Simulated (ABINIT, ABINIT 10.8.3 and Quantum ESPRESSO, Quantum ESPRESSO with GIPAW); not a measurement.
# NMR shieldings of KF in space group Pm-3m by two methods

Aim: the absolute shielding of each site of KF in space group Pm-3m by linear response (GIPAW) and by the converse method, at several levels, with their costs.

Calculated with ABINIT 10.8.3 and Quantum ESPRESSO with GIPAW; DFT, plane-wave PAW; levels as the steps name them.

**1. Set-up**

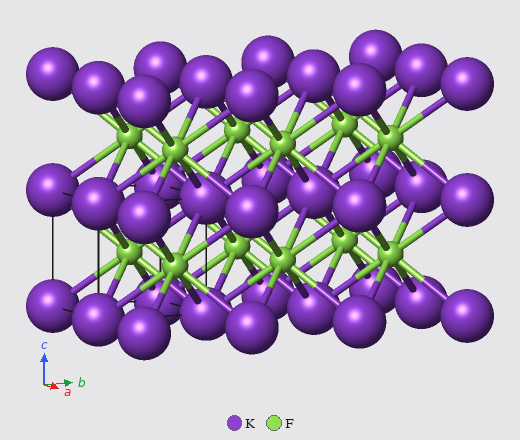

Start, viewed slightly off an axis; potassium purple, fluorine green. 2×3×2 cells are drawn. Some periodic images of atoms are drawn too.

**2. GIPAW: ground state**

GIPAW goes first: it uses the crystal's symmetry and gives all sites in one run, so it is the cheaper road.

A patched development version of Quantum ESPRESSO; PAW files made with ld1.x from the pslibrary 1.0.0 recipes.

File scf.in:

```
&control
  calculation = 'scf'
  prefix = 'x'
  outdir = './tmp/'
  pseudo_dir = './'
/
&system
  ibrav = 0
  nat = 2
  ntyp = 2
  ecutwfc = 55
  ecutrho = 330
  nbnd = 10
/
&electrons
  conv_thr = 1.0d-10
  mixing_beta = 0.7
  electron_maxstep = 100
/
ATOMIC_SPECIES
  K 39.098 K.pbe-spn-kjpaw_psl.1.0.0-gipaw.UPF
  F 18.998 F.pbe-n-kjpaw_psl.1.0.0-gipaw.UPF
CELL_PARAMETERS angstrom
  3.25895500 0.00000000 0.00000000
  0.00000000 3.25895500 0.00000000
  0.00000000 0.00000000 3.25895500
ATOMIC_POSITIONS crystal
  K 0.00000000 0.00000000 0.00000000
  F 0.50000000 0.50000000 0.50000000
K_POINTS automatic
  5 5 5 0 0 0
```

Run with:

```bash
$ mpirun -np 4 pw.x -nk 4 -in scf.in > scf.out
```

Numbers of over 12 decimals in the logs are rounded to 6 here.

Output:

```text
using ibrav=0 with symmetry is DISCOURAGED, use correct ibrav instead

     bravais-lattice index     =            0
     lattice parameter (alat)  =       6.1585  a.u.
     unit-cell volume          =     233.5779 (a.u.)^3
     number of atoms/cell      =            2
     number of atomic types    =            2
     number of electrons       =        16.00
     number of Kohn-Sham states=           10
     kinetic-energy cutoff     =      55.0000  Ry
     charge density cutoff     =     330.0000  Ry
     scf convergence threshold =      1.0E-10
     mixing beta               =       0.7000
     number of iterations used =            8  plain     mixing
     Exchange-correlation= SLA-PW-PBX-PBC
                           (   1   4   3   4   0   0   0)
[...]
K                 9.00    39.09800     K ( 1.00)
     F                 7.00    18.99800     F ( 1.00)

     48 Sym. Ops., with inversion, found
[...]
number of k points=    10
[...]
Dense  grid:    23703 G-vectors     FFT dimensions: (  36,  36,  36)

     Smooth grid:    12965 G-vectors     FFT dimensions: (  30,  30,  30)

     Check: negative core charge=   -0.000003

     Initial potential from superposition of free atoms

     starting charge      15.9812, renormalised to      16.0000
     Starting wfcs are   12 randomized atomic wfcs

     Self-consistent Calculation

     iteration #  1     ecut=    55.00 Ry     beta= 0.70
     Davidson diagonalization with overlap
     ethr =  1.00E-02,  avg # of iterations =  6.0

     total energy              =    -172.46743669 Ry
     estimated scf accuracy    <       0.27350419 Ry

     iteration #  2     ecut=    55.00 Ry     beta= 0.70
     Davidson diagonalization with overlap
     ethr =  1.71E-03,  avg # of iterations =  3.2

     total energy              =    -172.51368351 Ry
     estimated scf accuracy    <       0.42510576 Ry

     iteration #  3     ecut=    55.00 Ry     beta= 0.70
     Davidson diagonalization with overlap
     ethr =  1.71E-03,  avg # of iterations =  2.1

     total energy              =    -172.59992028 Ry
     estimated scf accuracy    <       0.00207234 Ry

[...]
total energy              =    -172.60113542 Ry
[...]
iteration # 11     ecut=    55.00 Ry     beta= 0.70
     Davidson diagonalization with overlap
     ethr =  9.85E-12,  avg # of iterations =  2.0

     total energy              =    -172.60113542 Ry
     estimated scf accuracy    <          1.3E-10 Ry

     iteration # 12     ecut=    55.00 Ry     beta= 0.70
     Davidson diagonalization with overlap
     ethr =  8.42E-13,  avg # of iterations =  3.2

     The highest empty levels of an scf can be off by 1 eV or more

     End of self-consistent calculation
     [one-electron energies left out]

     highest occupied, lowest unoccupied level (ev):     2.7088    9.0037

!    total energy              =    -172.60113542 Ry
     total all-electron energy =     -1404.252564 Ry
     estimated scf accuracy    <          6.1E-11 Ry

     The total energy is the sum of the following terms:
     one-electron contribution =     -34.91703052 Ry
     hartree contribution      =      26.18926952 Ry
     xc contribution           =     -20.98004215 Ry
     ewald contribution        =     -76.29944504 Ry
     one-center paw contrib.   =     -66.59388723 Ry

     convergence has been achieved in  12 iterations
[...]
JOB DONE.
```

It took 8.4 s on 4 MPI ranks of AMD EPYC 7R43, shared host; peak memory 0.37 GiB.

**3. GIPAW: response**

File nmr.in:

```
&inputgipaw
  job = 'nmr'
  prefix = 'x'
  tmp_dir = './tmp/'
  restart_mode = 'from_scratch'
  verbosity = 'low'
  q_gipaw = 0.01
  spline_ps = .true.
  conv_threshold = 1.0d-14
  use_nmr_macroscopic_shape = .false.
  pawproj(1) = .true.
  pawproj(2) = .true.
/
```

Run with:

```bash
$ mpirun -np 4 gipaw.x -in nmr.in > nmr.out
```

Output:

```text
[banner, memory and clock lines left out]
[a note of our patched build left out]

     Parallelizing q-star over 1 images

     IMPORTANT: XC functional enforced from input :
     Exchange-correlation= PBE
                           (   1   4   3   4   0   0   0)
     Any further DFT definition will be discarded
     Please, verify this is what you really want

     Check: negative core charge=   -0.000003
[...]
projs nearly linearly dependent: l=0  n1,n2= 1, 2  s=  0.99585241
[...]
alpha_pv=     53.9625 eV

     spline_ps is .false., expect some extrapolation errors

     q-space interpolation up to    66.00 Rydberg

     GIPAW job: nmr
     NMR macroscopic correction: no
[...]
Computing the magnetic susceptibility     isolve=0    ethr=  0.1000E-13
     Starting from scratch
     k-point #    1 of    10      pool #  1    cpu time:       1.7
[...]
ATTENTION: ik=   8  ibnd= 10  eigenvalues differ too much!
        13.2748     13.0077
     ATTENTION: ik=   8  ibnd= 10  eigenvalues differ too much!
        13.2748     13.0490
     ATTENTION: ik=   8  ibnd= 10  eigenvalues differ too much!
        13.2748     12.9496
     ATTENTION: ik=   8  ibnd= 10  eigenvalues differ too much!
        13.2748     13.0490
     ATTENTION: ik=   8  ibnd= 10  eigenvalues differ too much!
        13.2748     12.9496
     ATTENTION: ik=   8  ibnd= 10  eigenvalues differ too much!
        13.2748     13.0229
     ATTENTION: ik=   8  ibnd= 10  eigenvalues differ too much!
        13.2748     12.9916
[...]
End of magnetic susceptibility calculation

     f-sum rule (1st term):
           -15.3570          0.0000          0.0000
             0.0000        -15.3570          0.0000
             0.0000          0.0000        -15.3570

     f-sum rule (2nd term):
            -0.4524          0.0000          0.0000
             0.0000         -0.4524          0.0000
             0.0000          0.0000         -0.4524

     f-sum rule (should be   -15.8054):
           -15.8094          0.0000          0.0000
             0.0000        -15.8094          0.0000
             0.0000          0.0000        -15.8094

[... susceptibilities left out ...]
     Contributions to the NMR chemical shifts: -------------------------------

     Macroscopic shape contribution in ppm:                    0.00
             0.0000          0.0000          0.0000
             0.0000          0.0000          0.0000
             0.0000          0.0000          0.0000

     Core contribution in ppm:

     Atom  1  K   pos: (  0.000000  0.000000  0.000000)  core sigma:        1193.41
     Atom  2  F   pos: (  0.500000  0.500000  0.500000)  core sigma:         306.42

     Bare contribution in ppm:

     Atom  1  K   pos: (  0.000000  0.000000  0.000000)  bare sigma:         118.85
[...]
Atom  2  F   pos: (  0.500000  0.500000  0.500000)  bare sigma:          87.35
[...]
Diamagnetic contribution in ppm:

     Atom  1  K   pos: (  0.000000  0.000000  0.000000)  dia sigma:          -4.07
[...]
Atom  2  F   pos: (  0.500000  0.500000  0.500000)  dia sigma:          42.84
[...]
Paramagnetic contribution in ppm:

     Atom  1  K   pos: (  0.000000  0.000000  0.000000)  para sigma:        -225.22
[...]
Atom  2  F   pos: (  0.500000  0.500000  0.500000)  para sigma:         164.08
[...]
Paramagnetic US occ-occ contribution in ppm:

     Atom  1  K   pos: (  0.000000  0.000000  0.000000)  para_oo sigma:          -0.93
[...]
Atom  2  F   pos: (  0.500000  0.500000  0.500000)  para_oo sigma:           0.66
[...]
Paramagnetic US L_R Q_R contribution in ppm:

     Atom  1  K   pos: (  0.000000  0.000000  0.000000)  para_lq sigma:         104.97
[...]
Atom  2  F   pos: (  0.500000  0.500000  0.500000)  para_lq sigma:        -317.21
[...]
Total NMR chemical shifts in ppm: ---------------------------------------
     (adopting the Simpson convention for anisotropy and asymmetry)-----------

     Atom  1  K   pos: (  0.000000  0.000000  0.000000)  Total sigma:        1187.01
[...]
K       1    anisotropy:     -0.00    eta:    0.0000
[...]
Atom  2  F   pos: (  0.500000  0.500000  0.500000)  Total sigma:         284.13
[...]
F       2    anisotropy:      0.00    eta:    0.0000
[...]
```

The job ended after 22 s (4 MPI ranks; peak memory 0.25 GiB; 87 s of CPU time).

(Continued in part 2 of 2.)

[Banner, clock, file and dataset-listing lines were taken out of the logs.]

[Logs are printed without paths, hosts, clocks, repeated set-up lines and the standing remarks that a program may print on its own settings, such as how far it seeks lower states.]

[Hosts, paths, dates, database ids (printed as entryN), source tags and the programs' standing remarks are cut or masked in the printed files.]

[This study's Quantum ESPRESSO runs used a patched development version (8.0dev).]
